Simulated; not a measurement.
**AlGeH₂ (quartet): wB97M-V, B2PLYP, RPA-PBE over vertical spin and charge gaps and displaced geometries, cc-pVDZ**

Aim: run AlGeH₂ (quartet) with these functionals over vertical spin and charge gaps and displaced geometries, and hold them against the top wave-function level at the same points.

Computed with an electronic-structure code, Gaussian basis. Level: cc-pVDZ, all electrons in the functionals, frozen cores in the correlation of double hybrids and RPA.

The runs, in order: wB97M-V, B2PLYP, RPA-PBE, at charge 0, quartet; charge 0, doublet; charge 0, sextet; charge 1, triplet; charge 1, quintet; displaced geometry v1; displaced geometry v2.

23 further runs of the same task are left out: 2 for a known fault of the program, 9 that didn't finish, 12 set aside as unsound or not needed.

**1. The system**

The geometry is a PBE0/def2-TZVP stationary point (not a proven minimum). No spin-orbit coupling is included. The filled d shell of Ge may be among the frozen orbitals whatever the setting's name suggests; the logs give the count.

4 atoms, charge 0, spin multiplicity 4.

Atoms are counted from 1 here; the program's logs count them from 0.

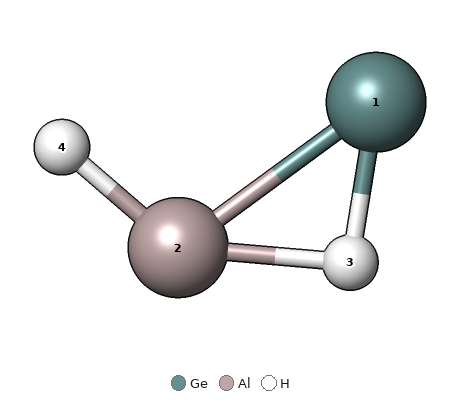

The geometry (germanium teal, aluminium light grey, hydrogen white); atoms are numbered from 1 in the order of the file.

As a file:

```xyz
4
charge 0, multiplicity 4
Ge    0.0000   -0.0294    0.7286
Al    0.0000    0.0884   -1.8598
H     0.0000    1.2259   -0.4404
H     0.0000   -1.4716   -2.2874
```

No dispersion term is added; wB97M-V holds VV10 nonlocal correlation.

The geometry shown and the zero of energy belong to the point charge 0, quartet. The yardstick, UCCSDT(Q), and other wave-function levels (R restricted, U unrestricted, valence and pair active spaces) come from earlier runs.

**2. wB97M-V, charge 0, quartet**

Input file in.yaml:

```yaml
crystal:
  periodic: [false, false, false]
  atoms:
    - {symbol: Ge, position_ang: [0.000000, -0.029427, 0.728639]}
    - {symbol: Al, position_ang: [0.000000, 0.088406, -1.859750]}
    - {symbol: H, position_ang: [0.000000, 1.225864, -0.440379]}
    - {symbol: H, position_ang: [0.000000, -1.471647, -2.287408]}
basis:
  gaussian: {orbitals: cc-pVDZ}
magnetization: {spin_polarized: true, initial_magnetization: 3}
hamiltonian: {xc: {name: wB97M-V}}
output: {orbitals: {seedname: orbitals}}
```

The run is started by

```console
$ dft run in.yaml --threads 1 --pin off --events-out ev --progress --plain --max-ram 2393MiB
```

The program printed, shortened:

```text
Functional definition: wB97M-V
  name "wB97M-V"
  cite "Mardirossian & Head-Gordon, J. Chem. Phys. 144, 214110 (2016) doi:10.1063/1.4952647"
  cite "Becke, J. Chem. Phys. 107, 8554 (1997) doi:10.1063/1.475007"
  cite "Vydrov & Van Voorhis, J. Chem. Phys. 133, 244103 (2010) doi:10.1063/1.3521275"
  # Of w^i u^j: cxij and so on, Table III.
[...]
  gx(w, u) = 1 - cx + cx01*u + cx10*w
  gss(w, u) = css00 + css04*u^4 + css10*w + css20*w^2 + css43*w^4*u^3
  gos(w, u) = cos00 + cos10*w + (cos20 + cos21*u)*w^2 + (cos60 + cos61*u)*w^6
[...]
      + integral(e_c_pw_mod_opposite_spin*gos(b97_w_opposite, b97_u_opposite)) + vv10(b, c)
596 factors; integrals over basis functions are off by at most 1.1e-3 eV
186 factors; integrals over basis functions are off by at most 6.6e-6 eV
[...]
mean field -63139.73226976 eV, -2320.3423632661 hartree, gradient 6.4e-5 eV, S^2 3.755783; 0 other end points of the search recorded, 0 dependent functions left out
reference -63139.73230661 eV, -2320.3423646201 hartree; 25, 22 occupied and 30, 33 virtual orbitals, 596 factors
Total energy: -63139.73230661 eV, -2320.3423646201 hartree
```

Wall time 13 s (1 thread of Arm Neoverse V1, shared host); peak memory 0.25 GiB.

From the report: ⟨S²⟩ of the determinant 3.756 (pure quartet: 3.75).

**3. wB97M-V, charge 0, doublet**

in.yaml: that of step 2 with these lines changed.

```diff
@@ -9,3 +9,3 @@
   gaussian: {orbitals: cc-pVDZ}
-magnetization: {spin_polarized: true, initial_magnetization: 3}
+magnetization: {spin_polarized: true, initial_magnetization: 1}
 hamiltonian: {xc: {name: wB97M-V}}
```

The command is unchanged.

The program printed, shortened:

```text
Functional definition: wB97M-V
  name "wB97M-V"
  cite "Mardirossian & Head-Gordon, J. Chem. Phys. 144, 214110 (2016) doi:10.1063/1.4952647"
  cite "Becke, J. Chem. Phys. 107, 8554 (1997) doi:10.1063/1.475007"
  cite "Vydrov & Van Voorhis, J. Chem. Phys. 133, 244103 (2010) doi:10.1063/1.3521275"
  # Of w^i u^j: cxij and so on, Table III.
[...]
  gx(w, u) = 1 - cx + cx01*u + cx10*w
  gss(w, u) = css00 + css04*u^4 + css10*w + css20*w^2 + css43*w^4*u^3
  gos(w, u) = cos00 + cos10*w + (cos20 + cos21*u)*w^2 + (cos60 + cos61*u)*w^6
[...]
      + integral(e_c_pw_mod_opposite_spin*gos(b97_w_opposite, b97_u_opposite)) + vv10(b, c)
596 factors; integrals over basis functions are off by at most 1.1e-3 eV
186 factors; integrals over basis functions are off by at most 6.6e-6 eV
[...]
mean field -63139.56068375 eV, -2320.3360575963 hartree, gradient 2.1e-5 eV, S^2 1.754522; 6 other end points of the search recorded, 0 dependent functions left out
reference -63139.56072099 eV, -2320.3360589651 hartree; 24, 23 occupied and 31, 32 virtual orbitals, 596 factors
Total energy: -63139.56072099 eV, -2320.3360589651 hartree
```

It took 42 s on 1 thread of Arm Neoverse V1, shared host; peak memory 0.27 GiB.

From the report: ⟨S²⟩ of the determinant 1.755 (pure doublet: 0.75). The determinant is far from a pure spin state, so its energy mixes those of several spin states (harmless only where they are near-degenerate, as at dissociation).

From charge 0, quartet: +4.0 kcal/mol.

**4. wB97M-V, charge 0, sextet**

in.yaml: that of step 3 with these lines changed.

```diff
@@ -9,3 +9,3 @@
   gaussian: {orbitals: cc-pVDZ}
-magnetization: {spin_polarized: true, initial_magnetization: 1}
+magnetization: {spin_polarized: true, initial_magnetization: 5}
 hamiltonian: {xc: {name: wB97M-V}}
```

Launched as before.

The program printed, shortened:

```text
Functional definition: wB97M-V
  name "wB97M-V"
  cite "Mardirossian & Head-Gordon, J. Chem. Phys. 144, 214110 (2016) doi:10.1063/1.4952647"
  cite "Becke, J. Chem. Phys. 107, 8554 (1997) doi:10.1063/1.475007"
  cite "Vydrov & Van Voorhis, J. Chem. Phys. 133, 244103 (2010) doi:10.1063/1.3521275"
  # Of w^i u^j: cxij and so on, Table III.
[...]
  gx(w, u) = 1 - cx + cx01*u + cx10*w
  gss(w, u) = css00 + css04*u^4 + css10*w + css20*w^2 + css43*w^4*u^3
  gos(w, u) = cos00 + cos10*w + (cos20 + cos21*u)*w^2 + (cos60 + cos61*u)*w^6
[...]
      + integral(e_c_pw_mod_opposite_spin*gos(b97_w_opposite, b97_u_opposite)) + vv10(b, c)
596 factors; integrals over basis functions are off by at most 1.1e-3 eV
186 factors; integrals over basis functions are off by at most 6.6e-6 eV
[...]
mean field -63134.45349646 eV, -2320.1483719252 hartree, gradient 9.9e-6 eV, S^2 8.754090; 3 other end points of the search recorded, 0 dependent functions left out
reference -63134.45353175 eV, -2320.1483732223 hartree; 26, 21 occupied and 29, 34 virtual orbitals, 596 factors
Total energy: -63134.45353175 eV, -2320.1483732223 hartree
```

It took 17 s on 1 thread of Arm Neoverse V1, shared host; peak memory 0.25 GiB.

From the report: ⟨S²⟩ of the determinant 8.754 (pure sextet: 8.75).

From charge 0, quartet: +121.7 kcal/mol.

**5. wB97M-V, charge 1, triplet**

in.yaml: that of step 4 with these lines changed.

```diff
@@ -9,3 +9,4 @@
   gaussian: {orbitals: cc-pVDZ}
-magnetization: {spin_polarized: true, initial_magnetization: 5}
+total_charge: 1
+magnetization: {spin_polarized: true, initial_magnetization: 2}
 hamiltonian: {xc: {name: wB97M-V}}
```

Same command.

The program printed, shortened:

```text
Functional definition: wB97M-V
  name "wB97M-V"
  cite "Mardirossian & Head-Gordon, J. Chem. Phys. 144, 214110 (2016) doi:10.1063/1.4952647"
  cite "Becke, J. Chem. Phys. 107, 8554 (1997) doi:10.1063/1.475007"
  cite "Vydrov & Van Voorhis, J. Chem. Phys. 133, 244103 (2010) doi:10.1063/1.3521275"
  # Of w^i u^j: cxij and so on, Table III.
[...]
  gx(w, u) = 1 - cx + cx01*u + cx10*w
  gss(w, u) = css00 + css04*u^4 + css10*w + css20*w^2 + css43*w^4*u^3
  gos(w, u) = cos00 + cos10*w + (cos20 + cos21*u)*w^2 + (cos60 + cos61*u)*w^6
[...]
      + integral(e_c_pw_mod_opposite_spin*gos(b97_w_opposite, b97_u_opposite)) + vv10(b, c)
596 factors; integrals over basis functions are off by at most 1.1e-3 eV
186 factors; integrals over basis functions are off by at most 6.6e-6 eV
[...]
mean field -63132.21856294 eV, -2320.0662396334 hartree, gradient 8.2e-6 eV, S^2 2.004751; 3 other end points of the search recorded, 0 dependent functions left out
reference -63132.21860228 eV, -2320.0662410792 hartree; 24, 22 occupied and 31, 33 virtual orbitals, 596 factors
Total energy: -63132.21860228 eV, -2320.0662410792 hartree
```

Wall time 25 s (1 thread of Arm Neoverse V1, shared host); peak memory 0.25 GiB.

From the report: ⟨S²⟩ of the determinant 2.005 (pure triplet: 2.00).

From charge 0, quartet: +173.3 kcal/mol.

**6. wB97M-V, charge 1, quintet**

in.yaml: that of step 5 with these lines changed.

```diff
@@ -10,3 +10,3 @@
 total_charge: 1
-magnetization: {spin_polarized: true, initial_magnetization: 2}
+magnetization: {spin_polarized: true, initial_magnetization: 4}
 hamiltonian: {xc: {name: wB97M-V}}
```

The command is unchanged.

The program printed, shortened:

```text
Functional definition: wB97M-V
  name "wB97M-V"
  cite "Mardirossian & Head-Gordon, J. Chem. Phys. 144, 214110 (2016) doi:10.1063/1.4952647"
  cite "Becke, J. Chem. Phys. 107, 8554 (1997) doi:10.1063/1.475007"
  cite "Vydrov & Van Voorhis, J. Chem. Phys. 133, 244103 (2010) doi:10.1063/1.3521275"
  # Of w^i u^j: cxij and so on, Table III.
[...]
  gx(w, u) = 1 - cx + cx01*u + cx10*w
  gss(w, u) = css00 + css04*u^4 + css10*w + css20*w^2 + css43*w^4*u^3
  gos(w, u) = cos00 + cos10*w + (cos20 + cos21*u)*w^2 + (cos60 + cos61*u)*w^6
[...]
      + integral(e_c_pw_mod_opposite_spin*gos(b97_w_opposite, b97_u_opposite)) + vv10(b, c)
596 factors; integrals over basis functions are off by at most 1.1e-3 eV
186 factors; integrals over basis functions are off by at most 6.6e-6 eV
[...]
mean field -63129.23472891 eV, -2319.9565857554 hartree, gradient 6.3e-5 eV, S^2 6.007172; 0 other end points of the search recorded, 0 dependent functions left out
reference -63129.23476687 eV, -2319.9565871504 hartree; 25, 21 occupied and 30, 34 virtual orbitals, 596 factors
Total energy: -63129.23476687 eV, -2319.9565871504 hartree
```

It took 13 s on 1 thread of Arm Neoverse V1, shared host; peak memory 0.25 GiB.

From the report: ⟨S²⟩ of the determinant 6.007 (pure quintet: 6.00).

From charge 0, quartet: +242.1 kcal/mol.

**7. wB97M-V, displaced geometry v1**

Input file in.yaml:

```yaml
crystal:
  periodic: [false, false, false]
  atoms:
    - {symbol: Ge, position_ang: [0.000306, -0.025375, 0.732371]}
    - {symbol: Al, position_ang: [-0.000528, 0.076315, -1.867171]}
    - {symbol: H, position_ang: [0.047436, 1.273083, -0.490413]}
    - {symbol: H, position_ang: [-0.055340, -1.487242, -2.307640]}
basis:
  gaussian: {orbitals: cc-pVDZ}
magnetization: {spin_polarized: true, initial_magnetization: 3}
hamiltonian: {xc: {name: wB97M-V}}
output: {forces: true, orbitals: {seedname: orbitals}}
```

Same command.

The program printed, shortened:

```text
Functional definition: wB97M-V
  name "wB97M-V"
  cite "Mardirossian & Head-Gordon, J. Chem. Phys. 144, 214110 (2016) doi:10.1063/1.4952647"
  cite "Becke, J. Chem. Phys. 107, 8554 (1997) doi:10.1063/1.475007"
  cite "Vydrov & Van Voorhis, J. Chem. Phys. 133, 244103 (2010) doi:10.1063/1.3521275"
  # Of w^i u^j: cxij and so on, Table III.
[...]
  gx(w, u) = 1 - cx + cx01*u + cx10*w
  gss(w, u) = css00 + css04*u^4 + css10*w + css20*w^2 + css43*w^4*u^3
  gos(w, u) = cos00 + cos10*w + (cos20 + cos21*u)*w^2 + (cos60 + cos61*u)*w^6
[...]
      + integral(e_c_pw_mod_opposite_spin*gos(b97_w_opposite, b97_u_opposite)) + vv10(b, c)
597 factors; integrals over basis functions are off by at most 9.6e-4 eV
185 factors; integrals over basis functions are off by at most 6.8e-6 eV
[...]
mean field -63139.71503199 eV, -2320.3417297898 hartree, gradient 7.3e-5 eV, S^2 3.756035; 0 other end points of the search recorded, 0 dependent functions left out
[...]
reference -63139.71506901 eV, -2320.3417311502 hartree; 25, 22 occupied and 30, 33 virtual orbitals, 597 factors
Total energy: -63139.71506901 eV, -2320.3417311502 hartree
Atom 0 at     0.000306    -0.025375     0.732371 Å, force     0.010504     0.284624    -0.141225 eV/Å
Atom 1 at    -0.000528     0.076315    -1.867171 Å, force     0.002601     0.105169    -0.218850 eV/Å
Atom 2 at     0.047436     1.273083    -0.490413 Å, force    -0.013422    -0.381705     0.277708 eV/Å
Atom 3 at    -0.055340    -1.487242    -2.307640 Å, force     0.000317    -0.008089     0.082367 eV/Å
Dipole moment:     0.003069     0.091300    -0.129035 e Å
```

Wall time 15 s (1 thread of Arm Neoverse V1, shared host); peak memory 0.25 GiB.

From the report: ⟨S²⟩ of the determinant 3.756 (pure quartet: 3.75).

From charge 0, quartet: +0.4 kcal/mol.

**8. wB97M-V, displaced geometry v2**

Input file in.yaml:

```yaml
crystal:
  periodic: [false, false, false]
  atoms:
    - {symbol: Ge, position_ang: [0.044695, -0.030625, 0.725313]}
    - {symbol: Al, position_ang: [-0.120179, 0.095582, -1.851482]}
    - {symbol: H, position_ang: [-0.043559, 1.200616, -0.440291]}
    - {symbol: H, position_ang: [0.039550, -1.552165, -2.269106]}
basis:
  gaussian: {orbitals: cc-pVDZ}
magnetization: {spin_polarized: true, initial_magnetization: 3}
hamiltonian: {xc: {name: wB97M-V}}
output: {forces: true, orbitals: {seedname: orbitals}}
```

The command is unchanged.

The program printed, shortened:

```text
Functional definition: wB97M-V
  name "wB97M-V"
  cite "Mardirossian & Head-Gordon, J. Chem. Phys. 144, 214110 (2016) doi:10.1063/1.4952647"
  cite "Becke, J. Chem. Phys. 107, 8554 (1997) doi:10.1063/1.475007"
  cite "Vydrov & Van Voorhis, J. Chem. Phys. 133, 244103 (2010) doi:10.1063/1.3521275"
  # Of w^i u^j: cxij and so on, Table III.
[...]
  gx(w, u) = 1 - cx + cx01*u + cx10*w
  gss(w, u) = css00 + css04*u^4 + css10*w + css20*w^2 + css43*w^4*u^3
  gos(w, u) = cos00 + cos10*w + (cos20 + cos21*u)*w^2 + (cos60 + cos61*u)*w^6
[...]
      + integral(e_c_pw_mod_opposite_spin*gos(b97_w_opposite, b97_u_opposite)) + vv10(b, c)
596 factors; integrals over basis functions are off by at most 1.3e-3 eV
185 factors; integrals over basis functions are off by at most 6.7e-6 eV
[...]
mean field -63139.69795070 eV, -2320.3411020638 hartree, gradient 7.4e-5 eV, S^2 3.756957; 0 other end points of the search recorded, 0 dependent functions left out
[...]
reference -63139.69798739 eV, -2320.3411034121 hartree; 25, 22 occupied and 30, 33 virtual orbitals, 596 factors
Total energy: -63139.69798739 eV, -2320.3411034121 hartree
Atom 0 at     0.044695    -0.030625     0.725313 Å, force     0.016782    -0.123324     0.277000 eV/Å
Atom 1 at    -0.120179     0.095582    -1.851482 Å, force     0.042152    -0.773624    -0.467110 eV/Å
Atom 2 at    -0.043559     1.200616    -0.440291 Å, force     0.003975     0.204554     0.010872 eV/Å
Atom 3 at     0.039550    -1.552165    -2.269106 Å, force    -0.062910     0.692394     0.179239 eV/Å
Dipole moment:    -0.021948     0.147867    -0.154874 e Å
```

Run time: 15 s. Hardware: 1 thread of Arm Neoverse V1, shared host; peak memory 0.25 GiB.

From the report: ⟨S²⟩ of the determinant 3.757 (pure quartet: 3.75).

From charge 0, quartet: +0.8 kcal/mol.

**9. B2PLYP, charge 0, quartet**

Input file in.yaml:

```yaml
crystal:
  periodic: [false, false, false]
  atoms:
    - {symbol: Ge, position_ang: [0.000000, -0.029427, 0.728639]}
    - {symbol: Al, position_ang: [0.000000, 0.088406, -1.859750]}
    - {symbol: H, position_ang: [0.000000, 1.225864, -0.440379]}
    - {symbol: H, position_ang: [0.000000, -1.471647, -2.287408]}
basis:
  gaussian: {orbitals: cc-pVDZ}
magnetization: {spin_polarized: true, initial_magnetization: 3}
hamiltonian: {xc: {name: B2PLYP}}
correlation: {electrons: outside_noble_gas}
```

Launched as before.

The program printed, shortened:

```text
Functional definition: B2PLYP
  name "B2PLYP"
  cite "Grimme, J. Chem. Phys. 124, 034108 (2006) doi:10.1063/1.2148954"
  cite "Becke, Phys. Rev. A 38, 3098 (1988) doi:10.1103/PhysRevA.38.3098"
  cite "Lee, Yang & Parr, Phys. Rev. B 37, 785 (1988) doi:10.1103/PhysRevB.37.785"
[...]
596 factors; integrals over basis functions are off by at most 1.1e-3 eV
[...]
mean field -63127.70516401 eV, -2319.9003752818 hartree, gradient 5.3e-6 eV, S^2 3.761552; 0 other end points of the search recorded, 0 dependent functions left out
19 core orbitals not correlated: weight in the atoms' cores, before any rotation towards them, 0.999 or more for the frozen orbitals, at most 0.000 for the correlated occupied ones
reference -63127.70529604 eV, -2319.9003801338 hartree; 6, 3 occupied and 30, 33 virtual orbitals, 596 factors
second order -4.17386526 eV of doubles, -0.00000000 eV of singles
Total energy: -63128.83223966 eV, -2319.9417945480 hartree
```

Run time: 2.6 s. Hardware: 1 thread of Arm Neoverse V1, shared host.

From the report: ⟨S²⟩ of the determinant 3.762 (pure quartet: 3.75).

**10. B2PLYP, charge 0, doublet**

in.yaml: that of step 9 with these lines changed.

```diff
@@ -9,3 +9,3 @@
   gaussian: {orbitals: cc-pVDZ}
-magnetization: {spin_polarized: true, initial_magnetization: 3}
+magnetization: {spin_polarized: true, initial_magnetization: 1}
 hamiltonian: {xc: {name: B2PLYP}}
```

The command is unchanged.

The program printed, shortened:

```text
Functional definition: B2PLYP
  name "B2PLYP"
  cite "Grimme, J. Chem. Phys. 124, 034108 (2006) doi:10.1063/1.2148954"
  cite "Becke, Phys. Rev. A 38, 3098 (1988) doi:10.1103/PhysRevA.38.3098"
  cite "Lee, Yang & Parr, Phys. Rev. B 37, 785 (1988) doi:10.1103/PhysRevB.37.785"
[...]
596 factors; integrals over basis functions are off by at most 1.1e-3 eV
[...]
mean field -63127.53682339 eV, -2319.8941888783 hartree, gradient 3.9e-6 eV, S^2 1.763761; 8 other end points of the search recorded, 0 dependent functions left out
19 core orbitals not correlated: weight in the atoms' cores, before any rotation towards them, 0.999 or more for the frozen orbitals, at most 0.000 for the correlated occupied ones
reference -63127.53695510 eV, -2319.8941937184 hartree; 5, 4 occupied and 31, 32 virtual orbitals, 596 factors
second order -4.10661620 eV of doubles, -0.00000000 eV of singles
Total energy: -63128.64574147 eV, -2319.9349408661 hartree
```

It took 11 s on 1 thread of Arm Neoverse V1, shared host.

From the report: ⟨S²⟩ of the determinant 1.764 (pure doublet: 0.75). The determinant is far from a pure spin state, so its energy mixes those of several spin states (harmless only where they are near-degenerate, as at dissociation).

From charge 0, quartet: +4.3 kcal/mol.

**11. B2PLYP, charge 0, sextet**

in.yaml: that of step 10 with these lines changed.

```diff
@@ -9,3 +9,3 @@
   gaussian: {orbitals: cc-pVDZ}
-magnetization: {spin_polarized: true, initial_magnetization: 1}
+magnetization: {spin_polarized: true, initial_magnetization: 5}
 hamiltonian: {xc: {name: B2PLYP}}
```

Same command.

The program printed, shortened:

```text
Functional definition: B2PLYP
  name "B2PLYP"
  cite "Grimme, J. Chem. Phys. 124, 034108 (2006) doi:10.1063/1.2148954"
  cite "Becke, Phys. Rev. A 38, 3098 (1988) doi:10.1103/PhysRevA.38.3098"
  cite "Lee, Yang & Parr, Phys. Rev. B 37, 785 (1988) doi:10.1103/PhysRevB.37.785"
[...]
596 factors; integrals over basis functions are off by at most 1.1e-3 eV
[...]
mean field -63122.72746490 eV, -2319.7174482137 hartree, gradient 8.7e-6 eV, S^2 8.757087; 4 other end points of the search recorded, 0 dependent functions left out
19 core orbitals not correlated: weight in the atoms' cores, before any rotation towards them, 0.999 or more for the frozen orbitals, at most 0.000 for the correlated occupied ones
reference -63122.72759788 eV, -2319.7174531006 hartree; 7, 2 occupied and 29, 34 virtual orbitals, 596 factors
second order -3.54071064 eV of doubles, -0.00000000 eV of singles
Total energy: -63123.68358975 eV, -2319.7525851539 hartree
```

Wall time 3.9 s (1 thread of Arm Neoverse V1, shared host).

From the report: ⟨S²⟩ of the determinant 8.757 (pure sextet: 8.75).

From charge 0, quartet: +118.7 kcal/mol.

**12. B2PLYP, charge 1, triplet**

in.yaml: that of step 11 with these lines changed.

```diff
@@ -9,3 +9,4 @@
   gaussian: {orbitals: cc-pVDZ}
-magnetization: {spin_polarized: true, initial_magnetization: 5}
+total_charge: 1
+magnetization: {spin_polarized: true, initial_magnetization: 2}
 hamiltonian: {xc: {name: B2PLYP}}
```

Same command.

The program printed, shortened:

```text
Functional definition: B2PLYP
  name "B2PLYP"
  cite "Grimme, J. Chem. Phys. 124, 034108 (2006) doi:10.1063/1.2148954"
  cite "Becke, Phys. Rev. A 38, 3098 (1988) doi:10.1103/PhysRevA.38.3098"
  cite "Lee, Yang & Parr, Phys. Rev. B 37, 785 (1988) doi:10.1103/PhysRevB.37.785"
[...]
596 factors; integrals over basis functions are off by at most 1.1e-3 eV
[...]
mean field -63120.23333627 eV, -2319.6257906772 hartree, gradient 4.5e-10 eV, S^2 2.015767; 5 other end points of the search recorded, 0 dependent functions left out
19 core orbitals not correlated: weight in the atoms' cores, before any rotation towards them, 1.000 or more for the frozen orbitals, at most 0.000 for the correlated occupied ones
reference -63120.23347069 eV, -2319.6257956168 hartree; 5, 3 occupied and 31, 33 virtual orbitals, 596 factors
second order -3.61748648 eV of doubles, -0.00000000 eV of singles
Total energy: -63121.21019204 eV, -2319.6616894644 hartree
```

Run time: 20 s. Hardware: 1 thread of Arm Neoverse V1, shared host.

From the report: ⟨S²⟩ of the determinant 2.016 (pure triplet: 2.00).

From charge 0, quartet: +175.8 kcal/mol.

(Part 1 of 2 ends here.)
